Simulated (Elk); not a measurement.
# Magnetic state of Co3Sn2S2 from several starts, part 2 of 2

A self-consistent run ends on one state, which hangs on the start. Several orders of Co3Sn2S2 are started in Elk and their energies compared.

Elk 11.2.3 (patched build); PBE; all-electron APW+lo, Dirac cores, scalar-relativistic bands.

So far. Step 2 (Run 1 (ferro +++)): After 22 cycles the largest moment stands at 0.339 μB.

## (3) Start 2: ferri ++-

Another pattern of signs weighs the neighbour shells otherwise.

Contents of elk.in:

```
tasks
  0

xctype
  20

rgkmax
  7.0

nempty
  8

swidth
  0.001837

reducebf
  0.5

epsengy
  1e-05

maxscl
  100

lmaxi
  3

spinpol
  .true.

sppath
  './'

avec
  5.06199992140 2.92254701721 8.26906357614
  -5.06199992140 2.92254701721 8.26906357614
  0.00000000000 -5.84509403461 8.26906357614

atoms
  3
  'Co.in'
  3
  0.0000000000 0.0000000000 0.5000000000   0.000000 0.000000 -0.100000
  0.5000000000 0.0000000000 0.0000000000   0.000000 0.000000 -0.100000
  0.0000000000 0.5000000000 0.0000000000   0.000000 0.000000 0.100000
  'Sn.in'
  2
  0.5000000000 0.5000000000 0.5000000000   0.000000 0.000000 0.000000
  0.0000000000 0.0000000000 0.0000000000   0.000000 0.000000 0.000000
  'S.in'
  2
  0.2830000000 0.2830000000 0.2830000000   0.000000 0.000000 0.000000
  0.7170000000 0.7170000000 0.7170000000   0.000000 0.000000 0.000000

ngridk
  8 8 8
```

On the command line:

```sh
$ OMP_NUM_THREADS=4 elk
```

Numbers of over 12 decimals in the logs are rounded to 6 here.

Output:

```text
Warning(init1): few empty states an atom for a second variation :    8.000000000
 they are its basis, with spin, DFT+U, afieldc (12 by default), in Hartree-Fock and RDMFT; 30 and more for pressures
Warning(gndstate): core states of species 1 leak from the muffin-tin :   0.2039645106E-02
Warning(gndstate): core states of species 3 leak from the muffin-tin :   0.3942890593E-03

--- INFO.OUT ---
┌─────────────────────────┐
│ Elk code version 11.2.3 │
└─────────────────────────┘

All units are atomic (Hartree, Bohr, etc.)

┌─────────────────────────────────────────────────┐
│ Ground-state run starting from atomic densities │
└─────────────────────────────────────────────────┘

Lattice vectors :
   5.061999921       2.922547017       8.269063576
  -5.061999921       2.922547017       8.269063576
   0.000000000      -5.845094035       8.269063576

Species : 1 (Co)
 parameters loaded from : Co.in
 name : cobalt
 nuclear charge    :   -27.00000000
 electronic charge :    27.00000000
 atomic mass :    107428.6517
 muffin-tin radius :    2.116839788
 number of radial points in muffin-tin :    993
 inner part over the whole radius :   0.9898381547E-02
 number on inner part of muffin-tin    :    698
 approximate nuclear radius :   0.7243775530E-04
 number of mesh points to nuclear radius :    336
 atomic positions (lattice), magnetic fields (Cartesian) :
  1 :   0.50000000  0.50000000  0.00000000    0.00000000  0.00000000 -0.10000000
  2 :   0.00000000  0.50000000  0.50000000    0.00000000  0.00000000 -0.10000000
  3 :   0.50000000  0.00000000  0.50000000    0.00000000  0.00000000  0.10000000

Species : 2 (Sn)
 parameters loaded from : Sn.in
 name : tin
 nuclear charge    :   -50.00000000
 electronic charge :    50.00000000
 atomic mass :    216395.0922
 muffin-tin radius :    2.600000000
 number of radial points in muffin-tin :   1193
 inner part over the whole radius :   0.9914297220E-02
 number on inner part of muffin-tin    :    850
 approximate nuclear radius :   0.8828114845E-04
 number of mesh points to nuclear radius :    428
 atomic positions (lattice), magnetic fields (Cartesian) :
  1 :   0.00000000  0.00000000  0.00000000    0.00000000  0.00000000  0.00000000
  2 :   0.50000000  0.50000000  0.50000000    0.00000000  0.00000000  0.00000000

Species : 3 (S)
 parameters loaded from : S.in
 name : sulphur
 nuclear charge    :   -16.00000000
 electronic charge :    16.00000000
 atomic mass :    58450.91931
 muffin-tin radius :    1.940436472
 number of radial points in muffin-tin :    793
 inner part over the whole radius :   0.9886335955E-02
 number on inner part of muffin-tin    :    552
 approximate nuclear radius :   0.6195814986E-04
 number of mesh points to nuclear radius :    253
 atomic positions (lattice), magnetic fields (Cartesian) :
  1 :  -0.21700000 -0.21700000 -0.21700000    0.00000000  0.00000000  0.00000000
  2 :   0.21700000  0.21700000  0.21700000    0.00000000  0.00000000  0.00000000

Total number of atoms per unit cell :    7
Total muffin-tin volume :    327.6529152
 ratio of muffin-tin to unit cell volume :   0.4463985900

Spin treatment :
 spin-polarised
 global magnetic field (Cartesian) :    0.000000000       0.000000000       0.000000000
 collinear magnetisation in z-direction

Number of Bravais lattice symmetries :   12
Number of crystal symmetries         :    4
Crystal has inversion symmetry
Real symmetric eigensolver will be used

k-point grid :      8     8     8
k-point offset :    0.000000000       0.000000000       0.000000000
k-point set is reduced with full crystal symmetry group
Total number of k-points :      150

Muffin-tin radius times maximum |G+k| :    7.000000000
 using average radius
Maximum |G+k| for APW functions       :    3.175345362
Maximum (1/2)|G+k|²                   :    5.041409085
Maximum |G| for potential and density :    12.00000000
Constant for pseudocharge density :    8
 order of it for each species :   15  15  15
 order of it for pair densities of each species (exact exchange by exxq0 0: 15) :    9  14   6
Radial integration step length :    1

G-vector grid sizes :     40    40    40
Number of G-vectors :    21559

Maximum angular momentum used for
 APW functions            :    8
 outer part of muffin-tin :    6
 inner part of muffin-tin :    3

Number of empty states         :     56
Total number of valence states :    210
Total number of core states    :    116

Third-order local-orbitals added for an l without core states : T
Total number of local-orbitals :    110

Exchange-correlation functional :     20     0     0
 Perdew-Burke-Ernzerhof, Phys. Rev. Lett. 77, 3865 (1996)
 gradient requirement :    1
 generalised gradient approximation (GGA)

Smearing type :    3
 Fermi-Dirac
Smearing width :   0.1837000000E-02
Effective electronic temperature (K) :    580.0787206

Mixing type :    3
 Broyden mixing, J. Phys. A: Math. Gen. 17, L317 (1984)

Kohn-Sham potential initialised from atomic data

┌──────────────────────────────┐
│ Self-consistent loop started │
└──────────────────────────────┘

┌─────────────────┐
│ Loop number : 1 │
└─────────────────┘

Energies :
 Fermi                       :     0.166753
 sum of occupied eigenvalues :     -10329.358763384
 electron kinetic            :      18065.313209248
 core electron kinetic       :      17149.397592704
 Coulomb                     :     -34840.626787511
 Coulomb potential           :     -27612.232590369
 nuclear-nuclear             :     -2115.6834722652
 electron-nuclear            :     -37893.921972590
 Hartree                     :      5168.9786573441
 Madelung                    :     -21034.510492326
 xc potential                :     -782.26901893543
 xc effective B-field        :    -0.65224475710311E-01
 external B-field            :      0.000000
 exchange                    :     -552.44816308321
 correlation                 :     -10.576775966161
 electron entropic           :    -0.94543434329585E-03
 total energy                :     -17338.339462746
 (external B-field energy excluded from total)

Density of states at Fermi energy :    82.85026888
 (states/Hartree/unit cell)

Estimated indirect band gap :   0.2742865745E-03
 from k-point 8 to k-point 35
Estimated direct band gap   :   0.2249155028E-02
 at k-point 46

Charges :
 core                        :    116.0000000
 valence                     :    97.00000000
 interstitial                :    11.35309326
 muffin-tins (core leakage)
  species : 1 (Co)
   atom 1                    :    26.39816209     (  0.2029727685E-02)
   atom 2                    :    26.39816209     (  0.2029727685E-02)
   atom 3                    :    26.33455442     (  0.2029727685E-02)
  species : 2 (Sn)
   atom 1                    :    47.70799712     (  0.6969592565E-04)
   atom 2                    :    47.65150147     (  0.6954430014E-04)
  species : 3 (S)
   atom 1                    :    13.57826478     (  0.3999926190E-03)
   atom 2                    :    13.57826478     (  0.3999926190E-03)
 total in muffin-tins        :    201.6469067
 total calculated charge     :    212.9916556
 total charge                :    213.0000000
 error                       :   0.8344384360E-02

Moments :
 interstitial                :  -0.1341175102
 muffin-tins
  species : 1 (Co)
   atom 1                    :   0.9369113783
   atom 2                    :   0.9369113783
   atom 3                    :   -1.020174652
  species : 2 (Sn)
   atom 1                    :  -0.2618164710E-01
   atom 2                    :  -0.2905514579E-01
  species : 3 (S)
   atom 1                    :  -0.1743131770E-01
   atom 2                    :  -0.1743131770E-01
 total in muffin-tins        :   0.7635486766
 total moment                :   0.6294311665

[... earlier loops left out ...]

┌──────────────────┐
│ Loop number : 31 │
└──────────────────┘

Energies :
 Fermi                       :     0.328049
 sum of occupied eigenvalues :     -10304.485343403
 electron kinetic            :      18054.383968846
 core electron kinetic       :      17148.865804646
 Coulomb                     :     -34830.075467659
 Coulomb potential           :     -27628.045813027
 nuclear-nuclear             :     -2115.6834722652
 electron-nuclear            :     -37856.193867563
 Hartree                     :      5141.8018721692
 Madelung                    :     -21016.052561146
 xc potential                :     -730.81244595489
 xc effective B-field        :    -0.11053455251474E-01
 external B-field            :      0.000000
 exchange                    :     -550.77873346068
 correlation                 :     -10.567150024411
 electron entropic           :    -0.89933237977362E-03
 total energy                :     -17337.038281631
 (external B-field energy excluded from total)

Density of states at Fermi energy :    76.32045663
 (states/Hartree/unit cell)

Estimated indirect band gap :   0.5729129613E-03
 from k-point 76 to k-point 6
Estimated direct band gap   :   0.3181841228E-02
 at k-point 117

Charges :
 core                        :    116.0000000
 valence                     :    97.00000000
 interstitial                :    12.19295328
 muffin-tins (core leakage)
  species : 1 (Co)
   atom 1                    :    25.65940137     (  0.2039271093E-02)
   atom 2                    :    25.65940137     (  0.2039271093E-02)
   atom 3                    :    25.65918541     (  0.2039645106E-02)
  species : 2 (Sn)
   atom 1                    :    48.18776455     (  0.6627906531E-04)
   atom 2                    :    48.15567831     (  0.6604765041E-04)
  species : 3 (S)
   atom 1                    :    13.74280786     (  0.3942890593E-03)
   atom 2                    :    13.74280786     (  0.3942890593E-03)
 total in muffin-tins        :    200.8070467
 total calculated charge     :    212.9918196
 total charge                :    213.0000000
 error                       :   0.8180373766E-02

Moments :
 interstitial                :  -0.4442226912E-01
 muffin-tins
  species : 1 (Co)
   atom 1                    :   0.3378482909
   atom 2                    :   0.3378482909
   atom 3                    :   0.3408350883
  species : 2 (Sn)
   atom 1                    :  -0.1157229617E-01
   atom 2                    :  -0.1741313846E-01
  species : 3 (S)
   atom 1                    :   0.7890244291E-02
   atom 2                    :   0.7890244291E-02
 total in muffin-tins        :    1.003326724
 total moment                :   0.9589044549

┌──────────────────────────────┐
│ Self-consistent loop stopped │
└──────────────────────────────┘

Warning : core states of species 1 leak from the muffin-tin :   0.2039645106E-02

Warning : core states of species 3 leak from the muffin-tin :   0.3942890593E-03

Wrote STATE.OUT
```

The job ended after 46 min (4 threads of Arm Neoverse V2, shared host; peak memory 0.86 GiB).

Spin moment in the muffin-tin sphere by atom:

```tsv
atom	spin moment in the muffin-tin sphere (μB)
Co1	0.338
Co2	0.338
Co3	0.341
Sn4	-0.012
Sn5	-0.017
S6	0.008
S7	0.008
```

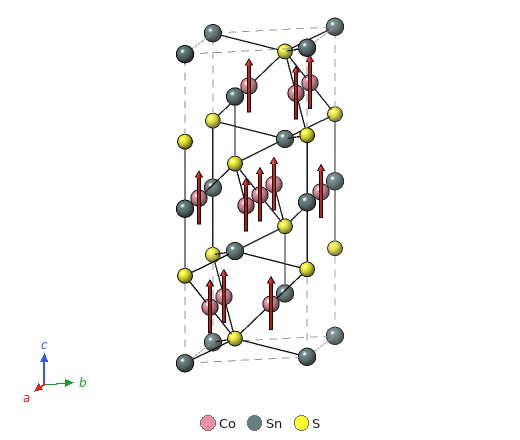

Spin moment in the muffin-tin sphere as arrows, the longest 0.341 μB. Up and down stand for the sign. Arrows give size and sign along the axis of quantisation, drawn up and down the page. Bonds to atoms that aren't drawn are left out. Some periodic images of atoms are drawn too.

Read from the output:

```yaml
density_of_states_at_the_fermi_level: 2.805 states/eV/cell
moment_between_the_spheres: -0.04442 μB
magnetization: 0.9589 μB
final_state: ferromagnetic
```

On 1 Co atom the moment turned against its typed sign.

It lies level with the first start, and its largest moment is 0.341 μB against 0.339 μB.

## (4) Run 3 (no spin polarisation)

This run holds no moments, which gives a state to set the others against.

elk.in, as its differences from that of step 3:

```diff
@@ -15,5 +15,2 @@
 
-reducebf
-  0.5
-
 epsengy
@@ -26,5 +23,2 @@
   3
-
-spinpol
-  .true.
 
@@ -42,5 +36,5 @@
   3
-  0.0000000000 0.0000000000 0.5000000000   0.000000 0.000000 -0.100000
-  0.5000000000 0.0000000000 0.0000000000   0.000000 0.000000 -0.100000
-  0.0000000000 0.5000000000 0.0000000000   0.000000 0.000000 0.100000
+  0.0000000000 0.0000000000 0.5000000000   0.000000 0.000000 0.000000
+  0.5000000000 0.0000000000 0.0000000000   0.000000 0.000000 0.000000
+  0.0000000000 0.5000000000 0.0000000000   0.000000 0.000000 0.000000
   'Sn.in'
```

On the command line:

```sh
$ OMP_NUM_THREADS=4 elk
```

Output:

```text
Warning(gndstate): core states of species 1 leak from the muffin-tin :   0.2039739843E-02
Warning(gndstate): core states of species 3 leak from the muffin-tin :   0.3942116525E-03

--- INFO.OUT ---
┌─────────────────────────┐
│ Elk code version 11.2.3 │
└─────────────────────────┘

All units are atomic (Hartree, Bohr, etc.)

┌─────────────────────────────────────────────────┐
│ Ground-state run starting from atomic densities │
└─────────────────────────────────────────────────┘

Lattice vectors :
[...]
species : 3 (S)
   atom 1                    :    13.74180288     (  0.3942116525E-03)
   atom 2                    :    13.74180288     (  0.3942116525E-03)
 total in muffin-tins        :    200.8074193
 total calculated charge     :    212.9917649
 total charge                :    213.0000000
 error                       :   0.8235058459E-02

┌──────────────────────────────┐
│ Self-consistent loop stopped │
└──────────────────────────────┘

Warning : core states of species 1 leak from the muffin-tin :   0.2039739843E-02

Warning : core states of species 3 leak from the muffin-tin :   0.3942116525E-03

Wrote STATE.OUT

[key lines of the parts left out:]
total energy                :     -17337.037304102
```

The job ended after 91 s (4 threads; peak memory 0.32 GiB).

Numbers from this step:

| Property | Result |
| --- | --- |
| density of states at the Fermi level | 6.850 states/eV/cell |
| final state | non-magnetic (no spin polarisation) |

It lies 8.86 meV a seeded atom over the first start.

## (5) Ranking

These are free energies at a smearing of 0.05 eV, so its entropy term is in the differences. They are divided by the number of seeded atoms, so that cells of unlike size compare.

Orders:

```tsv
start	final state	typed order kept	energy over the lowest (meV a seeded atom)	largest sphere moment (μB)	net moment (μB a primitive cell)	DOS at the Fermi level (states/eV a primitive cell)	mesh matched	CPU time (s)
ferro +++	ferromagnetic	yes	0.002213	0.3391	0.9593	2.801	yes	3269
ferri ++-	ferromagnetic	no	0	0.3408	0.9589	2.805	yes	10818
no spin polarisation	non-magnetic	-	8.867	0	0	6.85	yes	353.2
```

## (6) Summary of results

```json
{
 "lowest state found": "ferromagnetic (typed ferro +++)",
 "largest site moment": "0.341 μB",
 "next state": "non-magnetic, 8.87 meV a seeded atom higher",
 "energy gained by spin polarisation": "8.87 meV a seeded atom"
}
```

What this shows: The lowest state found is ferromagnetic, reached from the start ferro +++, with moments up to 0.341 μB. All starts that keep moments end in one and the same state, so no two orders were compared. Spin polarisation gains little. 1 start left the typed pattern (a sign turned or a seeded moment died), so such an energy belongs to the state reached, not the one typed. Only 3 starts are shown; other collinear patterns, canted and longer-period orders are not. With a GGA and lmaxo under 10 this build's totals carry angular errors that reach some ten meV an atom in oxides, so smaller differences are in doubt.

[Logs and program files are shortened in this print: banners, set-up blocks, solver, clock and traceback lines can be left out without a mark of their own.]

[Logs are printed without paths, hosts, clocks, repeated set-up lines and the standing remarks that a program may print on its own settings, such as how far it seeks lower states.]

[Hosts, paths, dates, database ids (printed as entryN), source tags and the programs' standing remarks are cut or masked in the printed files.]

[Where a cell is said to come from a database of computed structures, the database is the Materials Project.]
